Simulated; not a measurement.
# Field-gradient calculation of NaVAsO$_{5}$ (part 1 of 3)

- system: NaVAsO$_{5}$ (P2₁/c, 32 atoms in the cell)
- method: DFT, r2SCAN, plane-wave PAW, default files, scalar-relativistic, spin-polarised

It belongs to a series of runs on one base structure; here: functional r2SCAN at the relaxed positions. Figures and captions count atoms from 1; the log counts them from 0 in places.

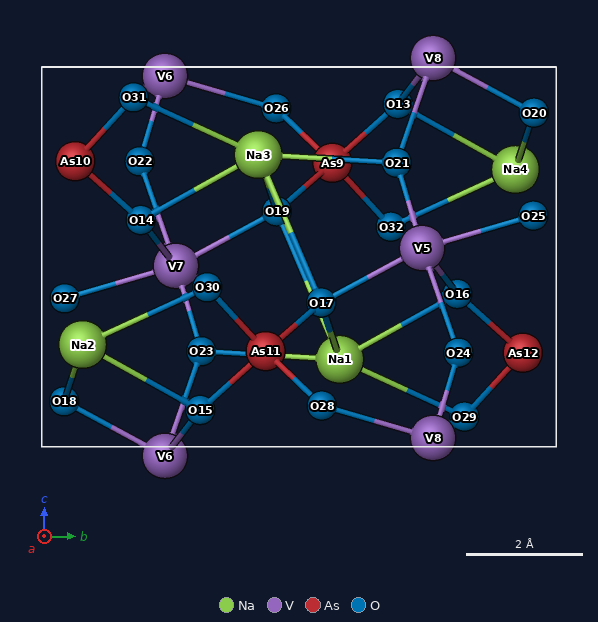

*The structure (ball-and-stick view of the cell of the calculation, along the a axis; atoms are numbered from 1 in the order of the input).*

The input
```yaml
crystal:
  lattice:
    - [6.807046, 0.0, 0.0]
    - [0.0, 8.879776, 0.0]
    - [-3.004395, 0.0, 6.559072]
  atoms:
    - { symbol: Na, position: [0.2422760924, 0.5792503594, 0.2305193589] }
    - { symbol: Na, position: [0.7577239076, 0.0792503594, 0.2694806411] }
    - { symbol: Na, position: [0.7577239076, 0.4207496406, 0.7694806411] }
    - { symbol: Na, position: [0.2422760924, 0.9207496406, 0.7305193589] }
    - { symbol: V, position: [0.7448845158, 0.7393347829, 0.5235290838], spin: 1.0 }
    - { symbol: V, position: [0.2551154842, 0.2393347829, 0.9764709162], spin: 1.0 }
    - { symbol: V, position: [0.2551154842, 0.2606652171, 0.4764709162], spin: 1.0 }
    - { symbol: V, position: [0.7448845158, 0.7606652171, 0.0235290838], spin: 1.0 }
    - { symbol: As, position: [0.2494529229, 0.5648509613, 0.7478855704] }
    - { symbol: As, position: [0.7505470771, 0.0648509613, 0.7521144296] }
    - { symbol: As, position: [0.7505470771, 0.4351490387, 0.2521144296] }
    - { symbol: As, position: [0.2494529229, 0.9351490387, 0.2478855704] }
    - { symbol: O, position: [0.4338795239, 0.6921955324, 0.9026994067] }
    - { symbol: O, position: [0.5661204761, 0.1921955324, 0.5973005933] }
    - { symbol: O, position: [0.5661204761, 0.3078044676, 0.0973005933] }
    - { symbol: O, position: [0.4338795239, 0.8078044676, 0.4026994067] }
    - { symbol: O, position: [0.637137197, 0.543312233, 0.3800372497] }
    - { symbol: O, position: [0.362862803, 0.043312233, 0.1199627503] }
    - { symbol: O, position: [0.362862803, 0.456687767, 0.6199627503] }
    - { symbol: O, position: [0.637137197, 0.956687767, 0.8800372497] }
    - { symbol: O, position: [0.7529186688, 0.6900702466, 0.7481143984] }
    - { symbol: O, position: [0.2470813312, 0.1900702466, 0.7518856016] }
    - { symbol: O, position: [0.2470813312, 0.3099297534, 0.2518856016] }
    - { symbol: O, position: [0.7529186688, 0.8099297534, 0.2481143984] }
    - { symbol: O, position: [0.845092358, 0.9556563756, 0.6089107443] }
    - { symbol: O, position: [0.154907642, 0.4556563756, 0.8910892557] }
    - { symbol: O, position: [0.154907642, 0.0443436244, 0.3910892557] }
    - { symbol: O, position: [0.845092358, 0.5443436244, 0.1089107443] }
    - { symbol: O, position: [0.0511951586, 0.8216077224, 0.0798698831] }
    - { symbol: O, position: [0.9488048414, 0.3216077224, 0.4201301169] }
    - { symbol: O, position: [0.9488048414, 0.1783922776, 0.9201301169] }
    - { symbol: O, position: [0.0511951586, 0.6783922776, 0.5798698831] }
magnetization:
  spin_polarized: true
kpoints:
  mp_grid: { grid: [6, 4, 5] }
scf:
  occupations: { method: fermi_dirac, width: 0.05 }
hamiltonian:
  xc: r2scan
  pseudopotentials: { kind: paw }
output:
  forces: true
  stress: true
  populations: true
  efg:
    quadrupole_moments_barn: { Na: 0.104, V: -0.052, As: 0.311, O: -0.02558 }
    contact_densities: true
```

Machine: 4 threads of Arm Neoverse V1, 24 GiB of memory available, shared host.

Command:
```bash
dft run input.yaml --threads 4 --pin off --max-ram 8192MiB --backend cpu --events-out ev --progress --plain --runs-dir out
```

The program's output
```
Engine: dft, aarch64-unknown-linux-gnu
Pseudopotentials: kind: paw
Pseudopotential: Na, paw, valence charge 9, recommended cutoff 500 eV (meta_gga), Na.paw
Pseudopotential: V, paw, valence charge 13, recommended cutoff 500 eV (meta_gga), V.paw
Pseudopotential: As, paw, valence charge 15, recommended cutoff 500 eV (meta_gga), As.paw
Pseudopotential: O, paw, valence charge 6, recommended cutoff 500 eV (meta_gga), O.paw
Functional definition: r2SCAN
  parameter k0 = 0.174
  parameter k1 = 0.065
  parameter a1 = 4.9479
  exchange = r2scan_x(k0 = k0, k1 = k1, a1 = a1)
  correlation = r2scan_c
Crystal: 32 atoms, lattice volume = 396.463 Å³
Basis set: ecut = 500 eV, 10053 PW (Γ), exchange–correlation on 200×288×216 points (64 copies of the dense FFT grid, shifted against one another)
Bands: 168, of which v1, the nominal top of the filled ones, is band 134 counted from 1 (133 counted from 0)
Symmetry: 4 space group operations
Space group: P21/c (ITA 14), of the structure as read, at distance tolerance 7.3e-5 Å
Magnetic group: BNS 14.75 (UNI 82), of the structure as read, at distance tolerance 7.3e-5 Å
k-points: 48 of 120
Non-local potential: Na, projectors of the file, l = 0: 3, l = 1: 2, l = 2: 1
Non-local potential: V, projectors of the file, l = 0: 3, l = 1: 2, l = 2: 3, l = 3: 1
Non-local potential: As, projectors of the file, l = 0: 2, l = 1: 2, l = 2: 3, l = 3: 1
Non-local potential: O, projectors of the file, l = 0: 2, l = 1: 2, l = 2: 1
PAW form: soft (Blöchl's): semilocal exchange-correlation on the pseudo side does not see the compensation charge
PAW frozen core: Na, regenerated for the run's functional (the file was generated under x = pbe(κ = 0.804, μ = 0.2195149727645171), c = pbe(β = 0.06672455060314922))
PAW frozen core: V, regenerated for the run's functional (the file was generated under x = pbe(κ = 0.804, μ = 0.2195149727645171), c = pbe(β = 0.06672455060314922))
PAW frozen core: As, regenerated for the run's functional (the file was generated under x = pbe(κ = 0.804, μ = 0.2195149727645171), c = pbe(β = 0.06672455060314922))
PAW frozen core: O, regenerated for the run's functional (the file was generated under x = pbe(κ = 0.804, μ = 0.2195149727645171), c = pbe(β = 0.06672455060314922))
PAW one-centre angular grid: Na, 302 points (default); XC on 339 of its mesh's 2595 points in the sphere
PAW one-centre angular grid: V, 590 points (default); XC on 160 Gauss nodes
PAW one-centre angular grid: As, 590 points (default); XC on 160 Gauss nodes
PAW one-centre angular grid: O, 302 points (default); XC on 160 Gauss nodes
Initial density: superposition of atomic densities (chi_scale 0.1, normalization cell, long waves kept (reshape's long-wave potential 0.03 eV rms))
Starting moments: Σ|m| = 4 μB on 4 of 32 sites
Initial wavefunctions: pseudopotential atomic-orbital guess
Functional: x = r2scan, c = r2scan; τ floored in thin density (d = 2e-4 eV/Å³)
SCF iter   1: F=—  HF=-48472.303887 eV  |F-HF|=—  |Δ(HF+E_count)|=         —  Δρ=4.78e-2 (↑4.78e-2 ↓4.33e-2)  dr2=2.65e1  dr2_τ=6.66e-1  dr2_m=7.98e-1  M=4.000 μB ∫|m|=4.684 μB  β_m=1.00  ethr=3.10e-3  ⟨swp⟩=5.7  Hψ=54546  notcnv=0  defer=957
Mixer restart at iter 1: flushing history
preconditioner: auto → Kerker (q_TF=auto, 2.556 Å⁻¹)  [metal: Δε(μ)=0.002 eV  Ē_g=13.025 eV  σ=0.050 eV  W_gap=0.01  n_scr=106 (ndim 8)  ℏωp=23.9 eV  f_vac=0.011  D(μ)=8.32/eV (n_scr^D=50)]
spin=Collinear: Kerker preconditioning applied to the charge; magnetization (m = ρ↑ − ρ↓) channel mixes plain (no charge-response kernel on spin).
SCF iter   2: F=—  HF=-48469.363348 eV  |F-HF|=—  |Δ(HF+E_count)|=    2.94e0  Δρ=3.23e-2 (↑3.23e-2 ↓3.03e-2)  dr2=1.49e1  dr2_τ=1.12e-1  dr2_m=4.69e-2  M=4.000 μB ∫|m|=4.821 μB  β_m=1.00  ethr=3.10e-3  ⟨swp⟩=2.0  Hψ=31816  notcnv=0  defer=1784  κ⁻¹=1.0e0(r=1)
preconditioner: auto → Resta (q_TF=auto, 2.556 Å⁻¹)  ε∞=4.4  [insulator: Δε(μ)=0.493 eV  Ē_g=12.943 eV  σ=0.050 eV  W_gap=0.99  n_scr=106 (ndim 8)  ℏωp=23.9 eV  f_vac=0.018  D(μ)=0.08/eV (n_scr^D=0)  ε∞_Penn≈4.4]
spin=Collinear: Resta preconditioning applied to the charge; magnetization (m = ρ↑ − ρ↓) channel mixes plain (no charge-response kernel on spin).
SCF iter   3: F=—  HF=-48466.773477 eV  |F-HF|=—  |Δ(HF+E_count)|=    2.59e0  Δρ=1.60e-2 (↑1.46e-2 ↓1.60e-2)  dr2=4.23e0  dr2_τ=2.97e-2  dr2_m=3.94e-2  M=4.000 μB ∫|m|=4.915 μB  β_m=1.00  ethr=3.10e-3  ⟨swp⟩=2.0  Hψ=27723  notcnv=0  defer=1787  κ⁻¹=1.4e-1(r=2)
SCF iter   4: F=—  HF=-48466.479587 eV  |F-HF|=—  |Δ(HF+E_count)|=   2.94e-1  Δρ=6.60e-3 (↑6.60e-3 ↓6.41e-3)  dr2=7.11e-1  dr2_τ=7.33e-3  dr2_m=2.06e-3  M=4.000 μB ∫|m|=5.049 μB  β_m=1.00  ethr=1.58e-3  ⟨swp⟩=2.4  Hψ=27856  notcnv=0  defer=2027  κ⁻¹=3.3e-2(r=3)
SCF iter   5: F=—  HF=-48466.392698 eV  |F-HF|=—  |Δ(HF+E_count)|=   8.69e-2  Δρ=4.20e-3 (↑4.10e-3 ↓4.20e-3)  dr2=2.38e-1  dr2_τ=3.00e-3  dr2_m=2.95e-4  M=4.000 μB ∫|m|=5.125 μB  β_m=1.00  ethr=2.65e-4  ⟨swp⟩=2.5  Hψ=21200  notcnv=0  defer=2089  κ⁻¹=6.1e-3(r=4)
SCF iter   6: F=—  HF=-48466.420950 eV  |F-HF|=—  |Δ(HF+E_count)|=         —  Δρ=2.22e-3 (↑2.22e-3 ↓2.17e-3)  dr2=8.34e-2  dr2_τ=8.63e-4  dr2_m=3.06e-4  M=4.000 μB ∫|m|=5.155 μB  β_m=1.00  ethr=8.89e-5  ⟨swp⟩=2.0  Hψ=29939  notcnv=0  defer=2089
Mixer restart at iter 6: flushing history
SCF iter   7: F=—  HF=-48466.433860 eV  |F-HF|=—  |Δ(HF+E_count)|=   1.29e-2  Δρ=1.57e-3 (↑1.51e-3 ↓1.57e-3)  dr2=4.66e-2  dr2_τ=4.19e-4  dr2_m=3.30e-5  M=4.000 μB ∫|m|=5.163 μB  β_m=1.00  ethr=3.11e-5  ⟨swp⟩=2.0  Hψ=17282  notcnv=0  defer=2089  κ⁻¹=1.0e0(r=1)
SCF iter   8: F=—  HF=-48466.450652 eV  |F-HF|=—  |Δ(HF+E_count)|=   1.68e-2  Δρ=7.31e-4 (↑7.31e-4 ↓7.10e-4)  dr2=1.19e-2  dr2_τ=9.41e-5  dr2_m=1.48e-5  M=4.000 μB ∫|m|=5.183 μB  β_m=1.00  ethr=1.74e-5  ⟨swp⟩=2.6  Hψ=26260  notcnv=0  defer=2089  κ⁻¹=2.0e-2(r=2)
SCF iter   9: F=—  HF=-48466.453686 eV  |F-HF|=—  |Δ(HF+E_count)|=   3.03e-3  Δρ=3.06e-4 (↑2.69e-4 ↓3.06e-4)  dr2=2.21e-3  dr2_τ=1.38e-5  dr2_m=1.15e-5  M=4.000 μB ∫|m|=5.189 μB  β_m=1.00  ethr=4.43e-6  ⟨swp⟩=2.0  Hψ=23390  notcnv=0  defer=2089  κ⁻¹=7.5e-3(r=3)
SCF iter  10: F=—  HF=-48466.453455 eV  |F-HF|=—  |Δ(HF+E_count)|=   2.30e-4  Δρ=2.05e-4 (↑2.05e-4 ↓2.01e-4)  dr2=5.15e-4  dr2_τ=7.13e-6  dr2_m=1.10e-6  M=4.000 μB ∫|m|=5.189 μB  β_m=1.00  ethr=8.26e-7  ⟨swp⟩=2.0  Hψ=23333  notcnv=0  defer=2089  κ⁻¹=1.9e-3(r=4)
SCF iter  11: F=—  HF=-48466.453882 eV  |F-HF|=—  |Δ(HF+E_count)|=   4.27e-4  Δρ=7.22e-5 (↑7.08e-5 ↓7.22e-5)  dr2=7.38e-5  dr2_τ=1.07e-6  dr2_m=5.87e-7  M=4.000 μB ∫|m|=5.187 μB  β_m=1.00  ethr=1.92e-7  ⟨swp⟩=2.0  Hψ=22086  notcnv=0  defer=2088  κ⁻¹=5.2e-4(r=5)
SCF iter  12: F=—  HF=-48466.453944 eV  |F-HF|=—  |Δ(HF+E_count)|=   6.18e-5  Δρ=3.32e-5 (↑3.32e-5 ↓3.31e-5)  dr2=1.13e-5  dr2_τ=2.20e-7  dr2_m=7.59e-8  M=4.000 μB ∫|m|=5.186 μB  β_m=1.00  ethr=2.75e-8  ⟨swp⟩=2.0  Hψ=22708  notcnv=0  defer=2084  κ⁻¹=1.2e-4(r=6)
SCF iter  13: F=—  HF=-48466.453956 eV  |F-HF|=—  |Δ(HF+E_count)|=   1.19e-5  Δρ=2.04e-5 (↑2.04e-5 ↓1.91e-5)  dr2=4.01e-6  dr2_τ=7.16e-8  dr2_m=2.31e-8  M=4.000 μB ∫|m|=5.186 μB  β_m=1.00  ethr=4.23e-9  ⟨swp⟩=2.0  Hψ=21296  notcnv=0  defer=2080  κ⁻¹=1.6e-5(r=7)
SCF iter  14: F=—  HF=-48466.453960 eV  |F-HF|=—  |Δ(HF+E_count)|=   3.73e-6  Δρ=1.05e-5 (↑1.05e-5 ↓9.77e-6)  dr2=1.03e-6  dr2_τ=2.12e-8  dr2_m=6.51e-9  M=4.000 μB ∫|m|=5.186 μB  β_m=1.00  ethr=1.50e-9  ⟨swp⟩=2.0  Hψ=28117  notcnv=0  defer=2080  κ⁻¹=4.9e-6(r=8)
SCF iter  15: F=—  HF=-48466.453960 eV  |F-HF|=—  |Δ(HF+E_count)|=   4.62e-7  Δρ=5.26e-6 (↑5.26e-6 ↓5.07e-6)  dr2=2.58e-7  dr2_τ=7.43e-9  dr2_m=1.38e-9  M=4.000 μB ∫|m|=5.186 μB  β_m=1.00  ethr=3.85e-10  ⟨swp⟩=2.4  Hψ=24330  notcnv=0  defer=2080  κ⁻¹=2.4e-6(r=8)
SCF iter  16: F=—  HF=-48466.453961 eV  |F-HF|=—  |Δ(HF+E_count)|=   2.77e-7  Δρ=2.02e-6 (↑2.02e-6 ↓2.00e-6)  dr2=4.40e-8  dr2_τ=9.11e-10  dr2_m=6.41e-10  M=4.000 μB ∫|m|=5.186 μB  β_m=1.00  ethr=9.62e-11  ⟨swp⟩=2.0  Hψ=28032  notcnv=0  defer=2080  κ⁻¹=2.0e-6(r=8)
SCF iter  17: F=—  HF=-48466.453961 eV  |F-HF|=—  |Δ(HF+E_count)|=   6.76e-8  Δρ=1.37e-6 (↑1.37e-6 ↓1.36e-6)  dr2=2.71e-8  dr2_τ=3.54e-10  dr2_m=6.38e-11  M=4.000 μB ∫|m|=5.186 μB  β_m=1.00  ethr=1.64e-11  ⟨swp⟩=2.0  Hψ=27191  notcnv=0  defer=2080  κ⁻¹=1.3e-6(r=8)
SCF iter  18: F=-48466.453961 eV  HF=-48466.453961 eV  |F-HF|=8.02e-9  |Δ(HF+E_count)|=   2.87e-8  Δρ=1.01e-6 (↑9.86e-7 ↓1.01e-6)  dr2=1.65e-8  dr2_τ=1.55e-10  dr2_m=4.55e-11  M=4.000 μB ∫|m|=5.186 μB  ethr=1.01e-11  ⟨swp⟩=8.4  Hψ=67267  notcnv=0
SCF 1 converged in 18 iterations: F = -48466.453961 eV  dr2 = 1.65e-8
  greatest PAW one-centre occupation: 1.000 electrons in one spin orbital (limit 2), on the Na atom at site 3 (counted from 0), in its partial waves of l = 0
```

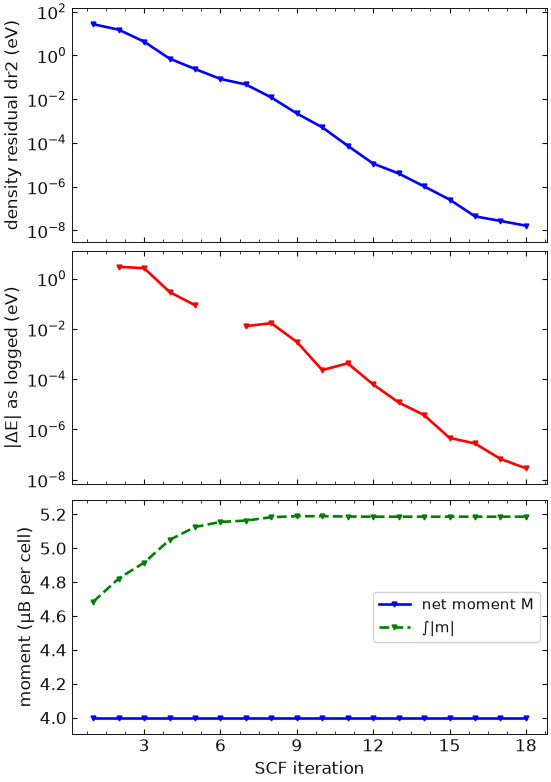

*Convergence of the self-consistent field: density residual dr2, size of the energy change and magnetic moment against the SCF iteration.*

The residual falls at every step. The net moment stays at 4.0 μB per cell.

```
WARN: an SCF from antiferromagnetic starting moments (0.00, 0.00, 0.00, 0.00, 1.04, -1.04, -1.04, 1.04, 0.00, 0.00, 0.00, 0.00, 0.00, 0.00, 0.00, 0.00, 0.00, 0.00, 0.00, 0.00, 0.00, 0.00, 0.00, 0.00, 0.00, 0.00, 0.00, 0.00, 0.00, 0.00, 0.00, 0.00 Bohr magnetons, atom by atom) was not made, by what the run has read of turns of its moments that order reads lower: the deck asks for what bars it, or types moments that do (magnetization.spin_polarized, in the input reference, names some of the keys), or the run goes by scf.lower_state_search: light, the default, which as a rule tries one only behind a close that has lost an order of both signs, or on which an open d or half-filled 4f shell of a PAW file has lost a moment that was set nearer to Hund's than to what is left; or, under a Hubbard U, one that names an f shell that the input leaves bare beside given moments, or a larger moment for a shell of low spin that is given one. standard, with a start from the atoms, tries one behind each close (in a relaxation, ahead of its steps or at their end). To set out from that order, type those moments (crystal.atoms[].spin; where shells were raised to Hund's moment, beside crystal.symmetry.detect: false) under scf.lower_state_search: light. The bands of the close that named these starting moments, or of the one ahead of a search that led to it (under cold or Methfessel-Paxton smearing those of the Gaussian ahead of it) read a cost of -13.21 meV for the turn to them, carried on from a small turn (-13.21 by the pairs of d shells alone)
this state was not tested for a lower state beside it, because the mixer in use, unlike msr1, does not test its closes by its own steps (another_mixer; see scf.mixing.algorithm and scf.lower_state_search)
SCF converged after 18 iterations
Magnetization: 4.0000 μB (136.0000 up, 132.0000 down)
Absolute magnetization: 5.1889 μB (∫|ρ↑−ρ↓|, with the PAW one-centre terms)
Spin contamination: 0.0618 ħ² per cell (⟨S²⟩ above its minimum at these occupations)
```

Time and hardware: the run behind this (32 atoms in its input) took 11 min (wall time) on 4 threads of Arm Neoverse V1. The machine was shared with other jobs. The program was a development build.
